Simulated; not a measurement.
## NaYS2 (R-3m): Zn_Na, q = 0

One charge state (0) of a substitutional impurity in NaYS2 (R-3m), run in a cell of 24 host atoms with 1 Na taken out and 1 Zn put in.

Calculated with an electronic-structure code; plane-wave PAW DFT, LDA; relaxation and single points of a defect supercell.

### 1. Set-up

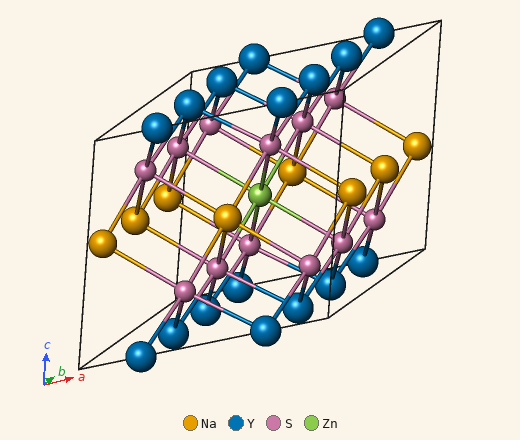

The starting structure, seen slightly off an axis (sodium orange, yttrium blue, sulfur pink, zinc green). Some periodic images of atoms are drawn too.

The cell holds 24 atoms: 5 Na, 6 Y, 12 S and 1 Zn. Cell: a = 7.795 Å, b = 11.692 Å, c = 6.833 Å, α = 73.4°, β = 73.4°, γ = 60.0°. It derives from NaYS2 (space group R-3m). Nearest the centre at fractional (0.500, 0.667, 0.000): Zn21 at 0.00 Å, S11 at 2.84 Å, S20 at 2.84 Å, S12 at 2.84 Å, S19 at 2.84 Å, S24 at 2.84 Å, S7 at 2.84 Å, Na17 at 3.90 Å.

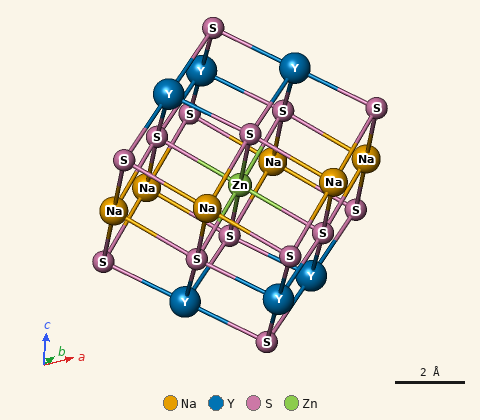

The atoms within 5 Å of the centre.

Coordinates:

```xyz
24
Lattice="-3.8974 6.7505 0.0000 -11.6922 0.0000 0.0000 -1.9487 1.1251 6.4523" Properties=species:S:1:pos:R:3 pbc="T T T"
Na    0.0000    0.0000    0.0000
Y    -3.8974    2.2502    3.2262
S    -5.8461    3.3752    4.7191
S    -1.9487    1.1251    1.7333
Na   -3.8974    0.0000    0.0000
Y    -7.7948    2.2502    3.2262
S    -9.7435    3.3752    4.7191
S    -5.8461    1.1251    1.7333
Na   -7.7948    0.0000    0.0000
Y   -11.6922    2.2502    3.2262
S   -13.6409    3.3752    4.7191
S    -9.7435    1.1251    1.7333
Na   -1.9487    3.3752    0.0000
Y    -5.8461    5.6254    3.2262
S    -7.7948    6.7505    4.7191
S    -3.8974    4.5003    1.7333
Na   -5.8461    3.3752    0.0000
Y    -9.7435    5.6254    3.2262
S   -11.6922    6.7505    4.7191
S    -7.7948    4.5003    1.7333
Zn   -9.7435    3.3752    0.0000
Y   -13.6409    5.6254    3.2262
S   -15.5896    6.7505    4.7191
S   -11.6922    4.5003    1.7333
```

The host's dielectric constants go in as inputs: (5.85, 5.85, 4.44) for the electrons alone, (15.32, 15.32, 9.12) with the ions, from a response run on this crystal (DFPT, PBEsol) at that run's own cell.

The cell's shortest repeat is 6.8 Å.

The run is spin-polarised, with the moment locked to 1 μB.

### 2. Geometry, LDA

Random displacements of about 0.05 Å break the site symmetry at the start, so that the relaxation can reach a distorted minimum if there is one. Forces are taken at one point at (¼, ¼, ¼). The electron count is odd, so at least one spin is unpaired; this run locks the moment at 1 μB.

Contents of q0_M1.relax/input.yaml:

```yaml
crystal:
  lattice:
    - [-1.94870097, 3.37524908, -1.0e-08]
    - [-3.89740193, 0.0, 0.0]
    - [-1.94870097, 1.12508304, 6.45233718]
  atoms:
    - { symbol: Na, position: [0.0, 0.0, 0.0] }
    - { symbol: "Y", position: [0.5, 0.5, 0.5] }
    - { symbol: S, position: [0.75620971, 0.75620971, 0.73137087] }
    - { symbol: S, position: [0.24379029, 0.24379029, 0.26862913] }
  supercell: [2, 3, 1]
  defects: [{ substitution: { at: 20, symbol: Zn } }]
basis:
  ecutwfc: 420
  xc_grid: 2
hamiltonian:
  xc: lda
kpoints:
  mp_grid: { grid: [1, 1, 1], shift: [0.25, 0.25, 0.25] }
magnetization:
  spin_polarized: true
  initial_magnetization: 1
  spin_locking: { lock_magnetization: hard }
scf:
  occupations: { method: fixed }
  max_iter: 100
output:
  forces: true
  charged_corrections: { epsilon: [5.85, 5.85, 4.44], static_epsilon: [15.32, 15.32, 9.12] }
relax:
  f_tol: 0.02
  max_steps: 80
  random_displacement: { amplitude: 0.05, seed: 484 }
checkpoint:
  write: "../q0_M1.relax.run"
  compress: false
  write_wavefunctions: true
  write_every: 100000
```

On the command line:

```sh
> dft run input.yaml --threads 8 --pin off --max-ram 13189MiB --backend cpu --events-out ev --progress --plain --runs-dir out
```

Numbers of over 12 decimals in the logs are rounded to 6 here.

What it wrote:

```text
[... repeated set-up lines and file paths are left out, and long positions are rounded to six places ...]
Engine: dft, aarch64-unknown-linux-gnu
Pseudopotentials: kind: paw
Pseudopotential: Na, paw, valence charge 9, recommended cutoff 420 eV (normal), Na.paw
Pseudopotential: Y, paw, valence charge 11, recommended cutoff 420 eV (normal), Y.paw
Pseudopotential: S, paw, valence charge 6, recommended cutoff 420 eV (normal), S.paw
Pseudopotential: Zn, paw, valence charge 12, recommended cutoff 420 eV (normal), Zn.paw
Functional definition: SPW92
  exchange = slater_x
  correlation = pw_c
Crystal: 24 atoms, lattice volume = 509.271 Å³
Basis set: ecut = 420 eV, 9969 PW (Γ), exchange–correlation on 108×160×96 points (8 copies of the dense FFT grid, shifted against one another)
Bands: 122, of which v1, the nominal top of the filled ones, is band 98 counted from 1 (97 counted from 0)
Symmetry: 1 space group operations
k-points: 1
Non-local potential: Na, projectors of the file, l = 0: 3, l = 1: 2, l = 2: 1
Non-local potential: Y, projectors of the file, l = 0: 3, l = 1: 2, l = 2: 2, l = 3: 1
Non-local potential: S, projectors of the file, l = 0: 2, l = 1: 2, l = 2: 2
Non-local potential: Zn, projectors of the file, l = 0: 2, l = 1: 2, l = 2: 3, l = 3: 1
PAW form: soft (Blöchl's): semilocal exchange-correlation on the pseudo side does not see the compensation charge
PAW frozen core: Na, regenerated for the run's functional, and the local potential with it (the file was generated under x = pbe(κ = 0.804, μ = 0.219515), c = pbe(β = 0.066725))
PAW frozen core: Y, regenerated for the run's functional, and the local potential with it (the file was generated under x = pbe(κ = 0.804, μ = 0.219515), c = pbe(β = 0.066725))
PAW frozen core: S, regenerated for the run's functional, and the local potential with it (the file was generated under x = pbe(κ = 0.804, μ = 0.219515), c = pbe(β = 0.066725))
PAW frozen core: Zn, regenerated for the run's functional, and the local potential with it (the file was generated under x = pbe(κ = 0.804, μ = 0.219515), c = pbe(β = 0.066725))
PAW one-centre angular grid: Na, 110 points (default); XC on 64 Gauss nodes
PAW one-centre angular grid: Y, 590 points (default); XC on 64 Gauss nodes
PAW one-centre angular grid: S, 110 points (default); XC on 64 Gauss nodes
PAW one-centre angular grid: Zn, 590 points (default); XC on 64 Gauss nodes
Initial density: superposition of atomic densities (chi_scale 0.1, normalization cell, long waves kept (reshape's long-wave potential 0.15 eV rms))
Starting moments: Σ|m| = 1 μB on 24 of 24 sites
Initial wavefunctions: pseudopotential atomic-orbital guess
Functional: x = slater, c = lda
SCF iter   1: F=—  HF=-43534.050491 eV  |F-HF|=—  |Δ(HF+E_count)|=         —  Δρ=1.95e-2 (↑1.73e-2 ↓1.95e-2)  dr2=1.81e1  dr2_m=3.13e-2  M=1.000 μB ∫|m|=1.007 μB  β_m=0.30  ethr=3.10e-3  ⟨swp⟩=5.0  Hψ=792  notcnv=0  defer=44
preconditioner: auto → Resta (q_TF=auto, 2.325 Å⁻¹)  ε∞=5.6  [insulator: Δε(μ)=0.160 eV  Ē_g=7.935 eV  n_scr=110 (ndim 8)  ℏωp=17.0 eV  f_vac=0.000  ε∞_Penn≈5.6]
spin=Collinear: Resta preconditioning applied to the charge; magnetization (m = ρ↑ − ρ↓) channel mixes plain (no charge-response kernel on spin).
SCF iter   2: F=—  HF=-43531.190410 eV  |F-HF|=—  |Δ(HF+E_count)|=    2.86e0  Δρ=1.32e-2 (↑1.08e-2 ↓1.32e-2)  dr2=6.45e0  dr2_m=1.72e-2  M=1.000 μB ∫|m|=1.009 μB  β_m=0.52  ethr=3.10e-3  ⟨swp⟩=2.5  Hψ=354  notcnv=0  defer=38
SCF iter   3: F=—  HF=-43529.736510 eV  |F-HF|=—  |Δ(HF+E_count)|=    1.45e0  Δρ=4.88e-3 (↑4.88e-3 ↓3.90e-3)  dr2=3.08e-1  dr2_m=1.43e-2  M=1.000 μB ∫|m|=1.036 μB  β_m=0.53  ethr=3.10e-3  ⟨swp⟩=2.5  Hψ=300  notcnv=0  defer=44
SCF iter   4: F=—  HF=-43529.669781 eV  |F-HF|=—  |Δ(HF+E_count)|=   6.67e-2  Δρ=2.30e-3 (↑2.30e-3 ↓2.14e-3)  dr2=1.04e-1  dr2_m=4.77e-3  M=1.000 μB ∫|m|=1.041 μB  β_m=0.61  ethr=1.58e-4  ⟨swp⟩=3.0  Hψ=351  notcnv=0  defer=45
SCF iter   5: F=—  HF=-43529.652446 eV  |F-HF|=—  |Δ(HF+E_count)|=   1.73e-2  Δρ=8.04e-4 (↑8.04e-4 ↓6.59e-4)  dr2=1.27e-2  dr2_m=1.48e-4  M=1.000 μB ∫|m|=1.048 μB  β_m=0.63  ethr=5.34e-5  ⟨swp⟩=2.5  Hψ=350  notcnv=0  defer=45
SCF iter   6: F=—  HF=-43529.649734 eV  |F-HF|=—  |Δ(HF+E_count)|=   2.71e-3  Δρ=2.55e-4 (↑2.51e-4 ↓2.55e-4)  dr2=1.36e-3  dr2_m=5.92e-5  M=1.000 μB ∫|m|=1.050 μB  β_m=0.81  ethr=6.52e-6  ⟨swp⟩=2.0  Hψ=295  notcnv=0  defer=45
SCF iter   7: F=—  HF=-43529.649645 eV  |F-HF|=—  |Δ(HF+E_count)|=   8.83e-5  Δρ=6.13e-5 (↑6.01e-5 ↓6.13e-5)  dr2=8.13e-5  dr2_m=2.36e-6  M=1.000 μB ∫|m|=1.050 μB  β_m=0.89  ethr=6.95e-7  ⟨swp⟩=2.0  Hψ=273  notcnv=0  defer=43
SCF iter   8: F=—  HF=-43529.649659 eV  |F-HF|=—  |Δ(HF+E_count)|=   1.34e-5  Δρ=1.77e-5 (↑1.58e-5 ↓1.77e-5)  dr2=5.83e-6  dr2_m=1.67e-7  M=1.000 μB ∫|m|=1.050 μB  β_m=0.94  ethr=5.13e-9  ⟨swp⟩=2.0  Hψ=760  notcnv=0
SCF iter   9: F=-43529.649658 eV  HF=-43529.649658 eV  |F-HF|=1.88e-7  |Δ(HF+E_count)|=   3.80e-7  Δρ=4.32e-6 (↑4.32e-6 ↓3.82e-6)  dr2=3.59e-7  dr2_m=7.28e-9  M=1.000 μB ∫|m|=1.049 μB  ethr=2.99e-9  ⟨swp⟩=3.0  Hψ=642  notcnv=0
SCF 1 converged in 9 iterations: F = -43529.649658 eV  dr2 = 3.59e-7
  greatest PAW one-centre occupation: 0.999 electrons in one spin orbital (limit 2), on the Na atom at site 8 (counted from 0), in its partial waves of l = 0
relax step   1: F+E_penalty+E_count = -43529.64965829 eV  Δ(F+E_penalty+E_count) = +0.000e0 eV  max|allowed force component| = 5.385e-1 eV/Å  Δτ_max = 0.0000 Å  (9 SCF iters, dr2 threshold 1.00e-5 eV, accepted)
[... the SCF cycles and remarks between the steps are left out from here to the last step ...]
relax step   2: F+E_penalty+E_count = -43529.74829429 eV  Δ(F+E_penalty+E_count) = -9.864e-2 eV  max|allowed force component| = 9.499e-1 eV/Å  Δτ_max = 0.1943 Å  (7 SCF iters, dr2 threshold 1.81e-5 eV, accepted)
relax step   3: F+E_penalty+E_count = -43529.91423826 eV  Δ(F+E_penalty+E_count) = -1.659e-1 eV  max|allowed force component| = 1.025e-1 eV/Å  Δτ_max = 0.1003 Å  (6 SCF iters, dr2 threshold 5.64e-5 eV, accepted)
relax step   4: F+E_penalty+E_count = -43529.92082708 eV  Δ(F+E_penalty+E_count) = -6.589e-3 eV  max|allowed force component| = 3.206e-2 eV/Å  Δτ_max = 0.0176 Å  (5 SCF iters, dr2 threshold 6.57e-7 eV, accepted)
SCF iter   1: F=—  HF=-43529.921971 eV  |F-HF|=—  |Δ(HF+E_count)|=         —  Δρ=1.65e-4 (↑1.40e-4 ↓1.65e-4)  dr2=6.28e-4  dr2_m=4.69e-6  M=1.000 μB ∫|m|=1.050 μB  β_m=0.30  ethr=1.64e-6  ⟨swp⟩=5.0  Hψ=454  notcnv=0  defer=45
SCF iter   2: F=—  HF=-43529.921873 eV  |F-HF|=—  |Δ(HF+E_count)|=   9.76e-5  Δρ=1.14e-4 (↑9.54e-5 ↓1.14e-4)  dr2=2.76e-4  dr2_m=2.35e-6  M=1.000 μB ∫|m|=1.050 μB  β_m=0.60  ethr=3.22e-7  ⟨swp⟩=1.0  Hψ=262  notcnv=0  defer=45
SCF iter   3: F=—  HF=-43529.921795 eV  |F-HF|=—  |Δ(HF+E_count)|=   7.82e-5  Δρ=1.90e-5 (↑1.75e-5 ↓1.90e-5)  dr2=7.33e-6  dr2_m=3.69e-8  M=1.000 μB ∫|m|=1.050 μB  β_m=0.67  ethr=1.42e-7  ⟨swp⟩=2.0  Hψ=349  notcnv=0  defer=32
SCF iter   4: F=—  HF=-43529.921613 eV  |F-HF|=—  |Δ(HF+E_count)|=   1.82e-4  Δρ=1.20e-5 (↑1.20e-5 ↓1.18e-5)  dr2=2.27e-6  dr2_m=2.61e-9  M=1.000 μB ∫|m|=1.050 μB  β_m=0.57  ethr=3.76e-9  ⟨swp⟩=2.0  Hψ=383  notcnv=0  defer=32
SCF iter   5: F=—  HF=-43529.921612 eV  |F-HF|=—  |Δ(HF+E_count)|=   1.16e-6  Δρ=3.26e-6 (↑2.99e-6 ↓3.26e-6)  dr2=2.05e-7  dr2_m=9.55e-10  M=1.000 μB ∫|m|=1.050 μB  β_m=0.74  ethr=1.16e-9  ⟨swp⟩=2.0  Hψ=293  notcnv=0  defer=32
SCF iter   6: F=-43529.921612 eV  HF=-43529.921612 eV  |F-HF|=3.39e-9  |Δ(HF+E_count)|=   1.41e-8  Δρ=8.42e-7 (↑8.08e-7 ↓8.42e-7)  dr2=1.68e-8  dr2_m=4.70e-11  M=1.000 μB ∫|m|=1.050 μB  ethr=5.13e-11  ⟨swp⟩=3.0  Hψ=620  notcnv=0
SCF 5 converged in 6 iterations: F = -43529.921612 eV  dr2 = 1.68e-8
relax step   5: F+E_penalty+E_count = -43529.92161230 eV  Δ(F+E_penalty+E_count) = -7.852e-4 eV  max|allowed force component| = 1.837e-2 eV/Å  Δτ_max = 0.0059 Å  (6 SCF iters, accepted)
NSCF: frozen V_eff on 1 k-points
the band table was solved once a step of the walk had ended and its energy, with any forces and stress, was formed, with the checks that follow a solve (1232 applications of the Hamiltonian). They found nothing against the state; [...]
SCF converged after 6 iterations
Stability checked in part: among states of this total moment the steps that led to this state did not find it unstable. No probe was made; neither looks for a lower state of another moment (fixed_total_moment; see scf.lower_state_search)
Magnetization: 1.0000 μB (98.0000 up, 97.0000 down)
Absolute magnetization: 1.0319 μB (∫|ρ↑−ρ↓|, with the PAW one-centre terms)
Spin contamination: 0.0006 ħ² per cell (⟨S²⟩ above its minimum at these occupations)
Per-site moments (μB) at R_I (Å): [(0.000228397, 1.174583), (0.00850189, 1.109078), (0.00484682, 1.103488), [... 21 left out ...]
Free energy (F): -43529.921612 eV
Harris-Foulkes:  -43529.921612 eV  (|F-HF|=3.39e-9)
Internal energy: -43529.921612 eV  (E = F + TS)
E sigma→0 (E₀):  -43529.921612 eV
Fermi energy:    8.120579 (↑ 8.120579, ↓ 5.968091) eV
--- Per-component energies (eV) ---
  E_band       = -1653.136424
  E_kinetic    = 3875.945760
  E_local      = -13087.295174  (includes V_loc(G=0)·N_el)
  E_nonlocal   = 1874.683133
  E_hartree    = 4629.453999
  E_xc         = -2528.560757
  E_vxc        = -2567.844403  (∫ρ·V_xc dr)
  E_paw        = -26153.165441  (= ΣΔE_a)
  E_vpaw       = -1007.533187  (= ΣTr[D̂ρ^β])
  E_aug_tail   = -0.000368  (compensation charges beyond the density's cutoff)
  E_ewald      = -12147.060240
  E_core_change = 6.077477  (= ΣΔE_core)
  E_smearing   = -0.000000  (= −TS)
  E_closure    = -0.000000  (closes the sum)
  Σ components = -43529.921612   (vs F -43529.921612, Δ=0.00e0)
--- Forces (eV/Å), atoms counted from 1 ---
  atom   1  Na    -0.00569569    -0.00173449    -0.00006139
  atom   2  Y      0.00951673     0.00309830     0.00608410
  atom   3  S      0.00206747    -0.00446013     0.00363750
  atom   4  S     -0.00131992    -0.00104347    -0.00087850
  atom   5  Na     0.00426494     0.00191850     0.00008028
  atom   6  Y     -0.01140144    -0.00821589     0.00540070
  atom   7  S      0.00284312     0.00429317     0.00343499
  atom   8  S      0.00033405     0.00178997    -0.00360598
  atom   9  Na     0.00075712    -0.00226598     0.00033672
  atom  10  Y     -0.00789190    -0.00439031     0.01128214
  atom  11  S     -0.00114303     0.00312625    -0.00055496
  atom  12  S      0.00611629    -0.00390933     0.00027904
  atom  13  Na     0.00005143     0.00160725    -0.00186307
  atom  14  Y      0.00415027     0.00407262     0.00713260
  atom  15  S     -0.00409671     0.00148624    -0.00068157
  atom  16  S      0.00223624    -0.00049465     0.00230746
  atom  17  Na    -0.00492129    -0.00097489     0.00161632
  atom  18  Y      0.00813354    -0.00486102    -0.01837361
  atom  19  S     -0.00498176     0.00711250     0.00163084
  atom  20  S     -0.00139908     0.00120173    -0.00121215
  atom  21  Zn     0.00154058    -0.00176902     0.00058699
  atom  22  Y     -0.00348016     0.00288484    -0.01271260
  atom  23  S      0.00477090    -0.00107671    -0.00122930
  atom  24  S     -0.00045694     0.00259630    -0.00264013
  max |Σ_I F_I| component: 8.21e-6 eV/Å
--- Band table (eV) ---
  k-point 0 ↑: bands = ["-43.5666", "-43.5596", "-43.5070", "-43.5032", [... 114 left out ...] "11.5466", "11.6288", "11.6878", "11.8386"]
  k-point 0 ↓: bands = ["-43.5666", "-43.5596", "-43.5069", "-43.5031", [... 114 left out ...] "11.6037", "11.6636", "11.7233", "11.8623"]
--- Relaxed structure (5 steps of the walk, 5 accepted, 0 SCFs on fresh bases) ---
  F+E_penalty+E_count = -43529.92161230 eV   max|allowed force component| = 1.837e-2 eV/Å
  atoms:
    - { symbol: Na, position: [0.006650, -0.004903, -0.002540] }
    - { symbol: Y, position: [0.252147, 0.163269, 0.503908] }
    - { symbol: S, position: [0.377315, 0.250386, 0.736112] }
    - { symbol: S, position: [0.123661, 0.080382, 0.269503] }
    - { symbol: Na, position: [-0.005130, 0.336215, 0.005154] }
    - { symbol: Y, position: [0.244413, 0.499160, 0.517522] }
    - { symbol: S, position: [0.378582, 0.589667, 0.742789] }
    - { symbol: S, position: [0.124130, 0.411926, 0.279486] }
    - { symbol: Na, position: [0.000796, 0.665855, 0.001497] }
    - { symbol: Y, position: [0.252248, 0.831550, 0.498492] }
    - { symbol: S, position: [0.388126, 0.908552, 0.732577] }
    - { symbol: S, position: [0.144953, 0.735660, 0.261900] }
    - { symbol: Na, position: [0.502046, -0.003116, -0.002427] }
    - { symbol: Y, position: [0.749167, 0.168617, 0.497913] }
    - { symbol: S, position: [0.877727, 0.250994, 0.733004] }
    - { symbol: S, position: [0.624294, 0.081073, 0.266128] }
    - { symbol: Na, position: [0.499097, 0.334439, 0.004941] }
    - { symbol: Y, position: [0.748870, 0.499933, 0.505104] }
    - { symbol: S, position: [0.856104, 0.595943, 0.741344] }
    - { symbol: S, position: [0.612831, 0.423494, 0.269865] }
    - { symbol: Zn, position: [0.501329, 0.665326, 0.002916] }
    - { symbol: Y, position: [0.756701, 0.832310, 0.485720] }
    - { symbol: S, position: [0.876726, 0.920004, 0.723295] }
    - { symbol: S, position: [0.622364, 0.741808, 0.260176] }
```

Run time: 10 s. Hardware: 8 threads of Arm Neoverse V2, shared host; peak memory 1 GiB.

The steps of the relaxation:

| step | energy less that of the first step (eV) | largest force component (eV/Å) |
| --- | --- | --- |
| 1 | 0.0000 | 0.5385 |
| 2 | -0.0986 | 0.9499 |
| 3 | -0.2646 | 0.1025 |
| 4 | -0.2712 | 0.0321 |
| 5 | -0.2720 | 0.0184 |

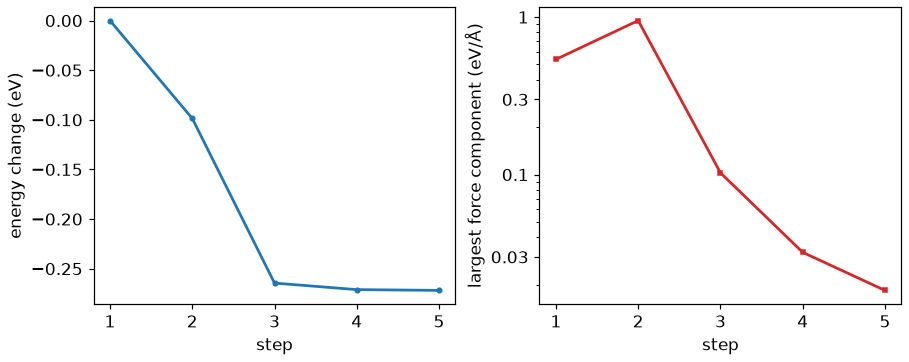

Energy and largest force along the relaxation.

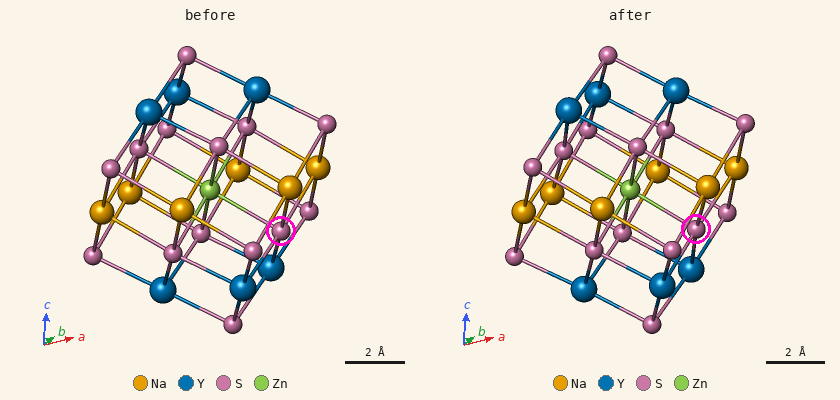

Before and after: the atoms that start within 5 Å of the centre. S19, which moves most, is ringed if it is among them.

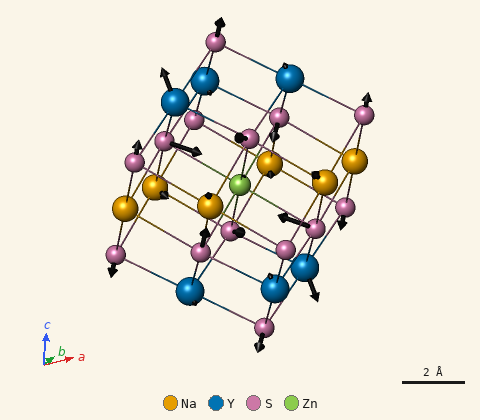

Displacements in the relaxation from the typed sites near the centre, exaggerated, the mean shift taken out; the longest in the cell stands for 0.17 Å.

The atoms that moved most (Å, from the sites as typed, ahead of the random displacement, the mean shift of all atoms taken out):

| atom | dx | dy | dz | length |
| --- | --- | --- | --- | --- |
| S19 | -0.062 | -0.143 | 0.055 | 0.166 |
| S12 | 0.062 | 0.142 | -0.053 | 0.164 |
| Y6 | -0.008 | -0.024 | 0.104 | 0.107 |
| Y22 | 0.008 | 0.023 | -0.101 | 0.104 |
| S24 | 0.081 | -0.012 | -0.064 | 0.104 |
| S7 | -0.079 | 0.010 | 0.064 | 0.103 |
| S20 | -0.076 | -0.066 | -0.001 | 0.101 |
| S11 | 0.072 | 0.063 | -0.001 | 0.096 |

Final coordinates:

```xyz
24
Lattice="-3.8974 6.7505 0.0000 -11.6922 0.0000 0.0000 -1.9487 1.1251 6.4523" Properties=species:S:1:pos:R:3 pbc="T T T"
Na    0.0364    0.0420   -0.0164
Y    -3.8737    2.2691    3.2514
S    -5.8326    3.3752    4.7496
S    -1.9470    1.1380    1.7389
Na   -3.9211   -0.0288    0.0333
Y    -7.7974    2.2322    3.3392
S    -9.8175    3.3913    4.7927
S    -5.8447    1.1524    1.8033
Na   -7.7913    0.0071    0.0097
Y   -11.6772    2.2636    3.2164
S   -13.5632    3.4443    4.7268
S    -9.6768    1.2732    1.6899
Na   -1.9155    3.3863   -0.0157
Y    -5.8616    5.6174    3.2127
S    -7.7839    6.7498    4.7296
S    -3.8997    4.5137    1.7171
Na   -5.8651    3.3747    0.0319
Y    -9.7483    5.6235    3.2591
S   -11.7491    6.6132    4.7834
S    -7.8659    4.4405    1.7413
Zn   -9.7387    3.3875    0.0188
Y   -13.6272    5.6546    3.1340
S   -15.5833    6.7321    4.6669
S   -11.6060    4.4940    1.6787
```

The largest force component ends at 0.0184 eV/Å, within the tolerance of 0.02 eV/Å. The energy fell by 0.27 eV, counted from the randomly displaced start.

Neighbours of Zn21 at the end:

| atom | distance (Å) |
| --- | --- |
| S19 | 2.695 |
| S12 | 2.696 |
| S24 | 2.732 |
| S7 | 2.752 |
| S20 | 2.754 |
| S11 | 2.775 |
| Na5 | 3.848 |
| Na1 | 3.856 |
| Na13 | 3.869 |
| Na17 | 3.874 |
| Na9 | 3.894 |
| Y10 | 3.905 |
| Y18 | 3.913 |

(Continued in part 2 of 2.)

[Logs are printed without paths, hosts, clocks, repeated set-up lines and the standing remarks that a program may print on its own settings, such as how far it seeks lower states.]

[Hosts, paths, dates, database ids (printed as entryN), source tags and the programs' standing remarks are cut or masked in the printed files.]

[A defect's name tells the site on which it was built; relaxed atoms can leave that site.]

[For some hosts the program warned that the k-mesh of the response run may be too coarse for force constants and the static dielectric constant; such warnings are not shown here.]
